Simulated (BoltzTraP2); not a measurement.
# CuCl: S against the chemical potential

CuCl in the hexagonal space group P6₃mc, with a = 3.716 Å and c = 6.184 Å. Bands from the unnamed code with PBEsol, interpolated and summed by BoltzTraP2 with a constant relaxation time.

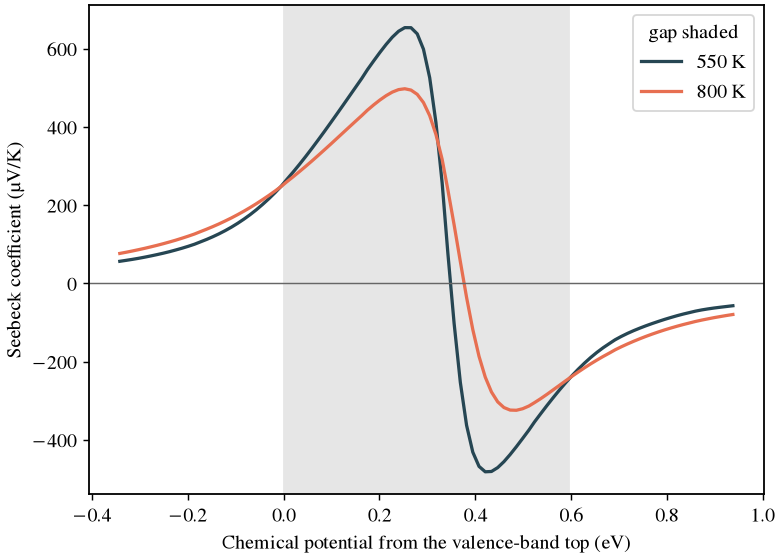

At 550 K S reaches 654 µV/K on the hole side of the gap and −482 µV/K on the electron side. It passes through zero at 0.35 eV, where the parts of holes and electrons cancel. The rule of Goldsmid and Sharp, E_g ≈ 2e|S|T at the largest |S|, gives 0.72 eV; the gap of these bands is 0.60 eV. The rule is rough where one side conducts better than the other, as here. PBEsol tends to make gaps too small, and the peaks with them. CuCl normally takes another structure (F4̄3m).

Unless a measurement is named, the values are calculated.

Measured cost of this study's runs, whether or not they are used above (PBEsol, CuCl, 4 atoms), all on 2 threads of Intel Xeon 6975P-C (Granite Rapids), shared host:

| program | run | k-mesh | cutoff | dense mesh | wall time |
| --- | --- | --- | --- | --- | --- |
| unnamed code | cell relaxation | 12×12×6 | 420 eV | – | 22 s |
| unnamed code | SCF, dense-mesh levels and bands, from a saved state | 12×12×6 | 420 eV | 18×18×10 | 12 s |
| BoltzTraP2 | BoltzTraP2 interpolation and integration | – | – | 18×18×10 | 4.4 s |
